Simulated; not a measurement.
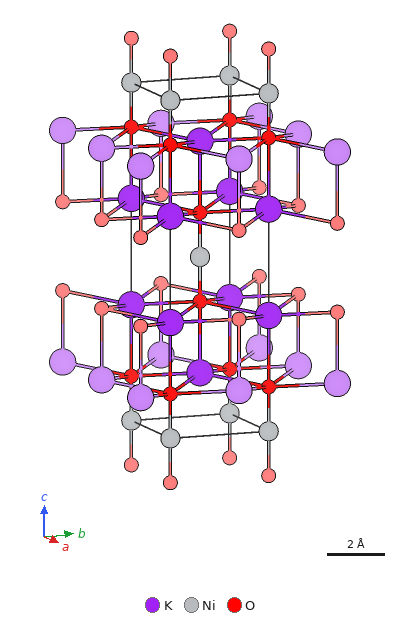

Figure 1. The structure (ball-and-stick view of the cell 2 times as large as that of the calculation, set on its symmetry axes, seen slightly off an axis; neighbours outside the cell are drawn fainter). Near neighbours in the crystal (not all of them lie inside the picture): K has 5 O at 2.58 to 2.68 Å; Ni has 2 O at 1.60 Å; O has 5 K at 2.58 to 2.68 Å and 1 Ni at 1.60 Å.

# Run report: K₂NiO₂, single-point calculation

The run: single-point calculation of K₂NiO₂ (5 atoms in the cell). Method and program: DFT PBE+U, scalar-relativistic, plane waves, PAW, Ueff = 6.2 eV on Ni d, spin-polarised.

The structure derives from an entry of the Crystallography Open Database. It belongs to a series of runs on one base structure; here: volume fm: 0.86 V/V0. Figures and captions count atoms from 1; the log counts them from 0 in places.

## What the program printed
```
basis.fft_grid_basis auto: the FFT boxes are laid along the combinations [[1, 0, 1], [0, 1, 1], [0, 0, 1]] of the cell's own vectors, 3.759, 3.759 and 6.658 Å long. The dense box has 27×27×45 points. Along the cell's own vectors, as sized, it would have 45×45×45, 2.78 times as many. Of the 16 symmetry operations that the crystal satisfies within crystal.symmetry.tolerance (time reversal apart; of a slab, those that keep its plane) the dense box along the cell's own vectors carries 16, and the one as laid loses 12 of those. basis.fft_grid_basis: typed keeps the cell's own vectors: state it where this run's energies or levels are differenced outside the engine with another run's, or held beside a run that keeps those vectors.
K: projections on atomic orbitals take those of the free atom [Ne] 3s2 3p6 4s1, of charge +0.00 (hamiltonian.pseudopotentials.projection_atoms); the dataset's partial waves leave at most 2.3e-7 of an orbital's norm unspanned inside its sphere
Ni: projections on atomic orbitals take those of the free atom [Ne] 3s2 3p6 3d8 4s2, of charge +0.00 (hamiltonian.pseudopotentials.projection_atoms); the dataset's partial waves leave at most 1.6e-6 of an orbital's norm unspanned inside its sphere
O: projections on atomic orbitals take those of the free atom [He] 2s2 2p4, of charge +0.00 (hamiltonian.pseudopotentials.projection_atoms); the dataset's partial waves leave at most 1.9e-8 of an orbital's norm unspanned inside its sphere
Engine: dft, aarch64-unknown-linux-gnu
Pseudopotentials: kind: paw
Pseudopotential: K, paw, valence charge 9, recommended cutoff 420 eV (normal), K.paw
Pseudopotential: Ni, paw, valence charge 18, recommended cutoff 420 eV (normal), Ni.paw
Pseudopotential: O, paw, valence charge 6, recommended cutoff 420 eV (normal), O.paw
Functional definition: PBE
  parameter kappa = 0.804
  parameter beta = 0.06672455060314922
  exchange = pbe_x(kappa = kappa, mu = beta*pi^2/3)
  correlation = pbe_c(beta = beta)
Crystal: 5 atoms, lattice volume = 86.256 Å³
Basis set: ecut = 420 eV, 1673 PW (Γ), FFT grids on a1+a3, a2+a3, a3, exchange–correlation on 54×54×90 points (8 copies of the dense FFT grid, shifted against one another)
Bands: 30, of which v1, the nominal top of the filled ones, is band 24 counted from 1 (23 counted from 0)
Symmetry: 16 space group operations
Space group: I4/mmm (ITA 139), of the structure as read, at distance tolerance 4.4e-5 Å
Magnetic group: BNS 139.531 (UNI 1191), of the structure as read, at distance tolerance 4.4e-5 Å
k-points: 59 of 512
Non-local potential: K, projectors of the file, l = 0: 3, l = 1: 2, l = 2: 2
Non-local potential: Ni, projectors of the file, l = 0: 3, l = 1: 2, l = 2: 3, l = 3: 1
Non-local potential: O, projectors of the file, l = 0: 2, l = 1: 2, l = 2: 1
PAW form: soft (Blöchl's): semilocal exchange-correlation on the pseudo side does not see the compensation charge
PAW one-centre angular grid: K, 110 points (default); XC on 64 Gauss nodes
PAW one-centre angular grid: Ni, 590 points (default); XC on 64 Gauss nodes
PAW one-centre angular grid: O, 110 points (default); XC on 64 Gauss nodes
Initial density: superposition of atomic densities (chi_scale 0.1, normalization cell, long waves kept (reshape's long-wave potential 0.04 eV rms))
Starting moments: Σ|m| = 2 μB on 1 of 5 sites
Initial wavefunctions: pseudopotential atomic-orbital guess
Functional: x = pbe(κ = 0.804, μ = 0.2195149727645171), c = pbe(β = 0.06672455060314922)
SCF iter   1: F=—  HF=-10047.700998 eV  |F-HF|=—  |Δ(HF+E_count)|=         —  Δρ=8.88e-2 (↑2.82e-2 ↓8.88e-2)  dr2=6.57e0  dr2_m=1.29e0  M=2.000 μB ∫|m|=2.194 μB  β_m=0.30  ethr=3.10e-3  ⟨swp⟩=8.7  Hψ=16679  notcnv=0
preconditioner: auto → Kerker (q_TF=auto, 2.474 Å⁻¹)  [metal: Δε(μ)=0.005 eV  Ē_g=13.088 eV  σ=0.020 eV  W_gap=0.14  n_scr=24 (ndim 8)  ℏωp=24.0 eV  f_vac=0.000  D(μ)=0.86/eV (n_scr^D=2)]
spin=Collinear: Kerker preconditioning applied to the charge; magnetization (m = ρ↑ − ρ↓) channel mixes plain (no charge-response kernel on spin).
SCF iter   2: F=—  HF=-10047.461308 eV  |F-HF|=—  |Δ(HF+E_count)|=   2.40e-1  Δρ=4.58e-2 (↑2.44e-2 ↓4.58e-2)  dr2=1.95e0  dr2_m=3.45e-1  M=2.000 μB ∫|m|=2.256 μB  β_m=0.30  ethr=3.10e-3  ⟨swp⟩=3.0  Hψ=7039  notcnv=0  defer=162
preconditioner: auto → Resta (q_TF=auto, 2.474 Å⁻¹)  ε∞=4.3  [insulator: Δε(μ)=0.265 eV  Ē_g=13.117 eV  σ=0.020 eV  W_gap=1.00  n_scr=24 (ndim 8)  ℏωp=24.0 eV  f_vac=0.000  D(μ)=0.00/eV (n_scr^D=0)  ε∞_Penn≈4.3]
spin=Collinear: Resta preconditioning applied to the charge; magnetization (m = ρ↑ − ρ↓) channel mixes plain (no charge-response kernel on spin).
SCF iter   3: F=—  HF=-10047.632943 eV  |F-HF|=—  |Δ(HF+E_count)|=   1.72e-1  Δρ=3.19e-2 (↑1.44e-2 ↓3.19e-2)  dr2=7.76e-1  dr2_m=2.05e-1  M=2.000 μB ∫|m|=2.229 μB  β_m=0.30  ethr=3.10e-3  ⟨swp⟩=3.0  Hψ=5716  notcnv=0  defer=162
SCF iter   4: F=—  HF=-10047.686676 eV  |F-HF|=—  |Δ(HF+E_count)|=   5.37e-2  Δρ=1.57e-2 (↑1.08e-2 ↓1.57e-2)  dr2=1.31e-1  dr2_m=1.10e-1  M=2.000 μB ∫|m|=2.221 μB  β_m=0.30  ethr=1.62e-3  ⟨swp⟩=2.6  Hψ=6805  notcnv=0  defer=148
SCF iter   5: F=—  HF=-10047.826677 eV  |F-HF|=—  |Δ(HF+E_count)|=   1.40e-1  Δρ=1.01e-2 (↑1.01e-2 ↓8.43e-3)  dr2=3.66e-2  dr2_m=5.67e-2  M=2.000 μB ∫|m|=2.220 μB  β_m=1.00  ethr=2.72e-4  ⟨swp⟩=2.7  Hψ=6972  notcnv=0  defer=148
SCF iter   6: F=—  HF=-10047.911887 eV  |F-HF|=—  |Δ(HF+E_count)|=   8.52e-2  Δρ=4.04e-3 (↑1.30e-3 ↓4.04e-3)  dr2=1.38e-2  dr2_m=2.07e-3  M=2.000 μB ∫|m|=2.237 μB  β_m=0.30  ethr=7.62e-5  ⟨swp⟩=3.0  Hψ=7860  notcnv=0  defer=156
SCF iter   7: F=—  HF=-10047.958219 eV  |F-HF|=—  |Δ(HF+E_count)|=   4.63e-2  Δρ=1.34e-3 (↑8.73e-4 ↓1.34e-3)  dr2=2.71e-3  dr2_m=4.84e-4  M=2.000 μB ∫|m|=2.230 μB  β_m=1.00  ethr=2.87e-5  ⟨swp⟩=2.2  Hψ=5532  notcnv=0  defer=156
SCF iter   8: F=—  HF=-10047.985535 eV  |F-HF|=—  |Δ(HF+E_count)|=   2.73e-2  Δρ=9.95e-4 (↑4.70e-4 ↓9.95e-4)  dr2=1.93e-3  dr2_m=8.86e-5  M=2.000 μB ∫|m|=2.223 μB  β_m=1.00  ethr=5.66e-6  ⟨swp⟩=2.5  Hψ=5973  notcnv=0  defer=156
SCF iter   9: F=—  HF=-10048.001870 eV  |F-HF|=—  |Δ(HF+E_count)|=   1.63e-2  Δρ=4.02e-4 (↑2.55e-4 ↓4.02e-4)  dr2=1.86e-4  dr2_m=2.56e-5  M=2.000 μB ∫|m|=2.215 μB  β_m=0.30  ethr=4.01e-6  ⟨swp⟩=2.1  Hψ=5857  notcnv=0  defer=156
SCF iter  10: F=—  HF=-10048.011831 eV  |F-HF|=—  |Δ(HF+E_count)|=   9.96e-3  Δρ=9.71e-4 (↑2.28e-4 ↓9.71e-4)  dr2=1.05e-3  dr2_m=1.67e-4  M=2.000 μB ∫|m|=2.211 μB  β_m=1.00  ethr=3.87e-7  ⟨swp⟩=2.0  Hψ=6353  notcnv=0  defer=156
SCF iter  11: F=—  HF=-10048.017328 eV  |F-HF|=—  |Δ(HF+E_count)|=   5.50e-3  Δρ=1.79e-4 (↑1.54e-4 ↓1.79e-4)  dr2=2.12e-5  dr2_m=1.61e-5  M=2.000 μB ∫|m|=2.204 μB  β_m=0.30  ethr=3.87e-7  ⟨swp⟩=2.0  Hψ=6630  notcnv=0  defer=156
SCF iter  12: F=—  HF=-10048.021082 eV  |F-HF|=—  |Δ(HF+E_count)|=   3.75e-3  Δρ=1.15e-3 (↑2.70e-4 ↓1.15e-3)  dr2=1.70e-3  dr2_m=1.72e-4  M=2.000 μB ∫|m|=2.202 μB  β_m=1.00  ethr=4.41e-8  ⟨swp⟩=2.4  Hψ=6417  notcnv=0  defer=156
SCF iter  13: F=—  HF=-10048.023101 eV  |F-HF|=—  |Δ(HF+E_count)|=   2.02e-3  Δρ=6.42e-4 (↑4.21e-4 ↓6.42e-4)  dr2=9.83e-4  dr2_m=1.48e-5  M=2.000 μB ∫|m|=2.197 μB  β_m=1.00  ethr=4.41e-8  ⟨swp⟩=2.9  Hψ=6828  notcnv=0  defer=156
SCF iter  14: F=—  HF=-10048.024391 eV  |F-HF|=—  |Δ(HF+E_count)|=   1.29e-3  Δρ=3.59e-4 (↑2.80e-4 ↓3.59e-4)  dr2=3.64e-4  dr2_m=3.25e-6  M=2.000 μB ∫|m|=2.195 μB  β_m=0.30  ethr=4.41e-8  ⟨swp⟩=2.5  Hψ=7041  notcnv=0  defer=156
Mixer restart at iter 14: flushing history
spin-set hold released at iteration 14 (site moments contracting): the magnetisation degrees of freedom join the quasi-Newton model from the next iteration; the mixer history was flushed
SCF iter  15: F=—  HF=-10048.025209 eV  |F-HF|=—  |Δ(HF+E_count)|=   8.17e-4  Δρ=2.44e-4 (↑9.74e-5 ↓2.44e-4)  dr2=1.21e-4  dr2_m=6.86e-6  M=2.000 μB ∫|m|=2.193 μB  β_m=0.65  ethr=4.41e-8  ⟨swp⟩=2.0  Hψ=6712  notcnv=0  defer=156
SCF iter  16: F=—  HF=-10048.026598 eV  |F-HF|=—  |Δ(HF+E_count)|=   1.39e-3  Δρ=1.21e-3 (↑3.65e-4 ↓1.21e-3)  dr2=1.69e-3  dr2_m=1.64e-4  M=2.000 μB ∫|m|=2.189 μB  β_m=0.28  ethr=4.41e-8  ⟨swp⟩=2.8  Hψ=6801  notcnv=0  defer=156  recentre
SCF iter  17: F=—  HF=-10048.026218 eV  |F-HF|=—  |Δ(HF+E_count)|=   3.80e-4  Δρ=2.13e-4 (↑1.29e-4 ↓2.13e-4)  dr2=5.32e-5  dr2_m=1.37e-5  M=2.000 μB ∫|m|=2.190 μB  β_m=0.63  ethr=4.41e-8  ⟨swp⟩=2.4  Hψ=6671  notcnv=0  defer=156
SCF iter  18: F=—  HF=-10048.026432 eV  |F-HF|=—  |Δ(HF+E_count)|=   2.14e-4  Δρ=7.37e-5 (↑3.17e-5 ↓7.37e-5)  dr2=5.94e-6  dr2_m=7.27e-7  M=2.000 μB ∫|m|=2.187 μB  β_m=0.81  ethr=4.41e-8  ⟨swp⟩=3.1  Hψ=6863  notcnv=0  defer=156
SCF iter  19: F=—  HF=-10048.026433 eV  |F-HF|=—  |Δ(HF+E_count)|=   2.01e-7  Δρ=4.77e-5 (↑1.68e-5 ↓4.77e-5)  dr2=2.49e-6  dr2_m=2.26e-7  M=2.000 μB ∫|m|=2.187 μB  β_m=0.91  ethr=1.24e-8  ⟨swp⟩=1.0  Hψ=3380  notcnv=0  defer=156
SCF iter  20: F=—  HF=-10048.026433 eV  |F-HF|=—  |Δ(HF+E_count)|=   1.23e-7  Δρ=1.39e-5 (↑1.39e-5 ↓1.13e-5)  dr2=3.56e-7  dr2_m=3.23e-9  M=2.000 μB ∫|m|=2.186 μB  β_m=0.74  ethr=5.19e-9  ⟨swp⟩=2.0  Hψ=4679  notcnv=0  defer=156
iter 21 met the thresholds in force, and the SCF goes on: an eigenvalue changes by 1.16 meV, over its tolerance of 0.50 meV (output.eigenvalues, Limitations)
SCF iter  21: F=-10048.026432 eV  HF=-10048.026432 eV  |F-HF|=2.36e-8  |Δ(HF+E_count)|=   7.05e-8  Δρ=5.17e-6 (↑3.87e-6 ↓5.17e-6)  dr2=5.55e-8  dr2_m=6.26e-10  M=2.000 μB ∫|m|=2.186 μB  β_m=0.87  ethr=2.08e-10  ⟨swp⟩=10.6  Hψ=17308  notcnv=0
iter 22 met the thresholds in force, and the SCF goes on: an eigenvalue changes by 0.09 meV, over its tolerance of 0.06 meV (output.eigenvalues, Limitations)
SCF iter  22: F=-10048.026432 eV  HF=-10048.026432 eV  |F-HF|=2.69e-10  |Δ(HF+E_count)|=   8.05e-9  Δρ=1.44e-6 (↑3.62e-7 ↓1.44e-6)  dr2=2.11e-9  dr2_m=3.29e-10  M=2.000 μB ∫|m|=2.186 μB  β_m=1.00  ethr=1.16e-10  ⟨swp⟩=2.0  Hψ=10440  notcnv=0
Mixer restart at iter 22: flushing history
iter 23 met the thresholds in force, and the SCF goes on: an eigenvalue changes by 1.07 meV, over its tolerance of 0.50 meV (output.eigenvalues, Limitations)
SCF iter  23: F=-10048.026432 eV  HF=-10048.026432 eV  |F-HF|=2.75e-8  |Δ(HF+E_count)|=   4.94e-9  Δρ=4.41e-6 (↑2.04e-6 ↓4.41e-6)  dr2=2.86e-8  dr2_m=1.23e-9  M=2.000 μB ∫|m|=2.186 μB  β_m=1.00  ethr=4.41e-12  ⟨swp⟩=1.0  Hψ=10224  notcnv=0  κ⁻¹=1.0e0(r=1)
SCF iter  24: F=-10048.026432 eV  HF=-10048.026432 eV  |F-HF|=4.50e-9  |Δ(HF+E_count)|=   3.55e-9  Δρ=1.94e-6 (↑6.79e-7 ↓1.94e-6)  dr2=4.84e-9  dr2_m=3.58e-10  M=2.000 μB ∫|m|=2.186 μB  ethr=4.41e-12  ⟨swp⟩=1.0  Hψ=10256  notcnv=0
SCF 1 converged in 24 iterations: F = -10048.026432 eV  dr2 = 4.84e-9
  greatest PAW one-centre occupation: 1.001 electrons in one spin orbital (limit 2), on the Ni atom at site 2 (counted from 0), in its partial waves of l = 1
```

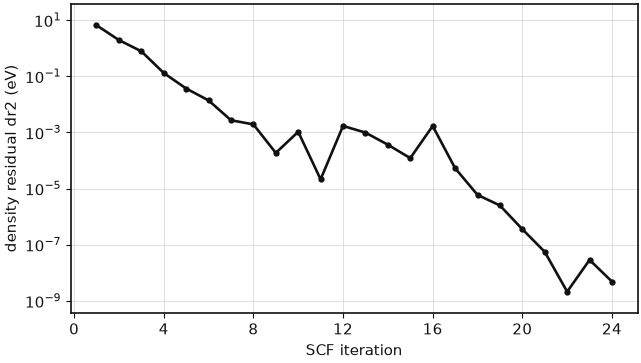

Figure 2. Convergence of the self-consistent field: density residual dr2 against the SCF iteration. The residual falls unevenly and jumps up by a factor of two or more 4 times on the way down.

```
the search or the solves at the SCF's close seem to have found levels that the self-consistency loop had missed (the run counts 1). By its estimate they hold under 1e-12 electrons; where the run keeps them, the occupations were computed again with them
SCF converged after 24 iterations
an eigenvalue changed by more than its tolerance at an iteration that met the thresholds in force, so the SCF went on 3 times, its first undamped step at iteration 22: the last check found none over its tolerance
Magnetization: 2.0000 μB (25.0000 up, 23.0000 down)
Absolute magnetization: 2.1855 μB (∫|ρ↑−ρ↓|, with the PAW one-centre terms)
Spin contamination: 0.0070 ħ² per cell (⟨S²⟩ above its minimum at these occupations)
Per-site moments (μB) at R_I (Å): [(0.004911856143235107, 1.0636406330520958), (0.004911856143234983, 1.0636406330520962), (1.2926622255730067, 0.661753689313662), (0.2187595065065616, 0.6617536893136621), (0.21875950650656137, 0.661753689313662)]
Free energy (F): -10048.026432 eV
Harris-Foulkes:  -10048.026432 eV  (|F-HF|=4.50e-9)
Internal energy: -10048.026432 eV  (E = F + TS)
E sigma→0 (E₀):  -10048.026432 eV
Fermi energy:    6.905547 eV
--- Per-component energies (eV) ---
  E_band       = -689.791815
  E_kinetic    = 1142.870510
  E_local      = -7189.949359  (includes V_loc(G=0)·N_el)
  E_nonlocal   = 752.659263
  E_hartree    = 2947.688665
  E_xc         = -505.014714
  E_vxc        = -630.339755  (∫ρ·V_xc dr)
  E_hubbard    = 2.192407  (on-site DFT+U / exact-exchange correction)
  E_vhub       = -21.469323  (the Hubbard potential's part of the band-sum identity)
  E_paw        = -3501.986369  (= ΣΔE_a)
  E_vpaw       = -638.940536  (= ΣTr[D̂ρ^β])
  E_aug_tail   = 0.005548  (compensation charges beyond the density's cutoff)
  E_ewald      = -3696.492383
  E_smearing   = -0.000000  (= −TS)
  E_closure    = -0.000000  (closes the sum)
  Σ components = -10048.026432   (vs F -10048.026432, Δ=0.00e0)
--- Forces (eV/Å), atoms counted from 1 ---
  atom   1  K     -0.00000000    -0.00000000    -0.13618031
  atom   2  K      0.00000000    -0.00000000     0.13618031
  atom   3  Ni    -0.00000000     0.00000000     0.00000000
  atom   4  O      0.00000000     0.00000000    -4.13364570
  atom   5  O     -0.00000000     0.00000000     4.13364570
  max |Σ_I F_I| component: 8.88e-16 eV/Å
--- Stress (GPa, compression-positive) ---
        6.279458       0.000000       0.000000
        0.000000       6.279458      -0.000000
        0.000000       0.000000      32.209292
  P = ⅓ Tr σ = 14.9227 GPa (149.227 kbar)
--- Band table (eV; the first three rows and the last of 118) ---
  k-point 0 ↑: bands = ["-98.1344", "-59.6798", "-57.8992", "-57.8992", "-22.6067", "-22.4746", "-11.6638", "-10.7726", "-6.4949", "-6.0877", "-6.0877", "-5.8539", "-5.8539", "-5.8047", "-0.7190", "-0.7190", "-0.1473", "1.3388", "1.5985", "3.8763", "3.9178", "4.1660", "4.1660", "5.6102", "5.6102", "9.4681", "11.6828", "12.9915", "13.1313", "13.7819"]
  k-point 1 ↑: bands = ["-98.1344", "-59.6798", "-57.8993", "-57.8993", "-22.5884", "-22.4745", "-11.6918", "-10.8021", "-6.4616", "-6.1457", "-5.9780", "-5.8911", "-5.8459", "-5.8361", "-0.7733", "-0.7292", "-0.1043", "1.3832", "1.5760", "3.7523", "3.8882", "4.0964", "4.1584", "5.3852", "5.5567", "9.7073", "12.1257", "12.8493", "13.0446", "14.1247"]
  k-point 2 ↑: bands = ["-98.1345", "-59.6798", "-57.8994", "-57.8994", "-22.5453", "-22.4748", "-11.7213", "-10.8182", "-6.3663", "-6.2838", "-5.9804", "-5.9661", "-5.9408", "-5.8343", "-0.8503", "-0.7499", "-0.0280", "1.5024", "1.5166", "3.4759", "3.9154", "3.9477", "4.4840", "5.1485", "5.4703", "10.0853", "12.0975", "12.7901", "12.8168", "14.2473"]
  k-point 58 ↓: bands = ["-96.3043", "-57.3402", "-56.4167", "-56.4167", "-22.5884", "-22.4801", "-11.3035", "-10.2553", "-6.3107", "-6.0757", "-6.0757", "-5.9865", "-5.8302", "-5.8302", "0.5777", "2.2626", "2.5878", "3.5070", "3.5070", "3.8088", "4.0667", "4.7410", "4.7410", "8.5441", "8.5441", "11.3068", "11.5139", "11.5499", "13.3251", "13.3251"]
Occupation matrices written to [file]
--- Löwdin populations: 5 sites ---
  site symbol       q [e]    m [muB]
     0      K      8.2145    -0.0027
     1      K      8.2145    -0.0027
     2     Ni     17.2340     1.3187
     3      O      7.0221     0.3462
     4      O      7.0221     0.3462
  spilling = 0.006096 (of n_electrons = 48.000000)
```

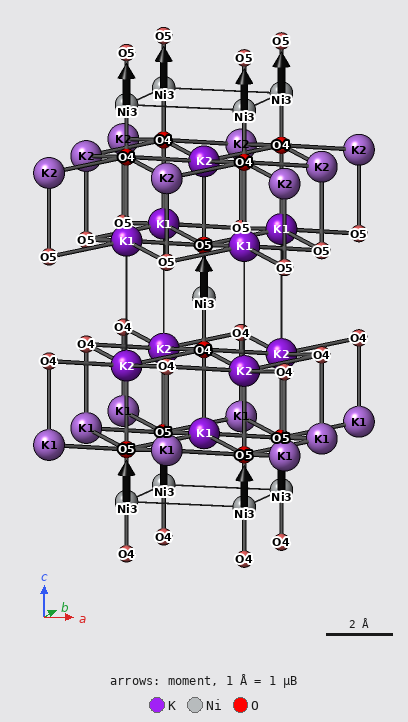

Figure 3. Magnetic moments of the sites as black arrows (ball-and-stick view of the cell 2 times as large as that of the calculation, set on its symmetry axes, seen slightly off an axis; neighbours outside the cell are drawn fainter; atoms are numbered from 1 in the order of the input); small moments hardly show. The run is collinear, so the axis drawn is arbitrary. Site moments: Ni3 (1.29 μB); O4, O5 (0.22 μB). They are counted near the atoms and needn't add up to the moment of the cell.

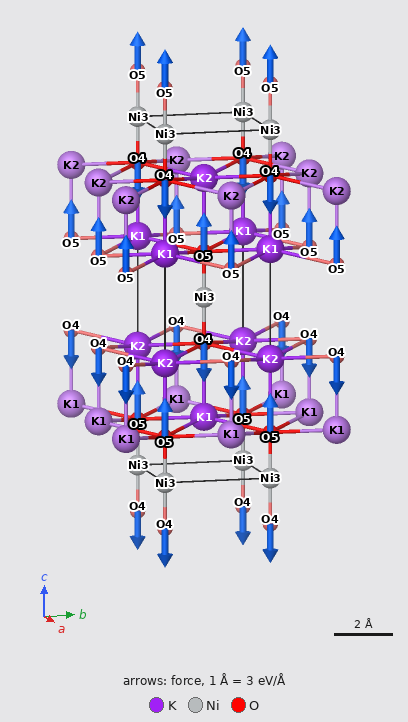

Figure 4. Forces on the atoms as blue arrows (ball-and-stick view of the cell 2 times as large as that of the calculation, set on its symmetry axes, seen slightly off an axis; neighbours outside the cell are drawn fainter; atoms are numbered from 1 in the order of the input); the smallest are left out. The largest act on O4, O5 (4.13 eV/Å). The geometry is not a stationary point of this energy.

The run was set up as follows.

## Input file
```yaml
crystal:
  lattice:
    - [-1.879494225, 1.879494225, 6.1044572604]
    - [1.879494225, -1.879494225, 6.1044572604]
    - [1.879494225, 1.879494225, -6.1044572604]
  atoms:
    - { symbol: K, position: [0.6574, 0.6574, 0.0] }
    - { symbol: K, position: [0.3426, 0.3426, 0.0] }
    - { symbol: Ni, position: [0.0, 0.0, 0.0], spin: 2.0 }
    - { symbol: O, position: [0.8686, 0.8686, 0.0] }
    - { symbol: O, position: [0.1314, 0.1314, 0.0] }
basis:
  ecutwfc: 420
kpoints:
  mp_grid: { grid: [8, 8, 8] }
hamiltonian:
  xc: pbe
  hubbard: { sites: [{ species: Ni, l: d, u_eff: 6.2 }] }
scf:
  occupations: { method: gaussian, width: 0.02 }
output:
  forces: true
  stress: true
  eigenvalues: true
  populations: true
magnetization:
  spin_polarized: true
```

Command:
```bash
dft run input.yaml --threads 1 --pin off --max-ram 2560MiB --backend cpu --events-out ev --progress --plain --runs-dir out
```

## Key numbers

| quantity | value |
| --- | --- |
| outcome | converged |
| space group (tolerance 0.01 Å) | I4/mmm (139) |
| electrons treated | 48 |
| free energy | −10048.0264 eV |
| Fermi energy | 6.906 eV |
| gap on the k-point mesh | 2.49 eV |
| net moment of the cell | 2.00 μB |
| integrated absolute moment | 2.19 μB |
| pressure | 14.92 GPa |
| largest force (length of the vector) | 4.134 eV/Å |
| hardware | 1 thread of Arm Neoverse V2, 24 GiB of memory available, shared host |
| wall time | 47 s |
| peak memory | 0.58 GiB |

## Remarks

The electronic state found may not be the lowest one.
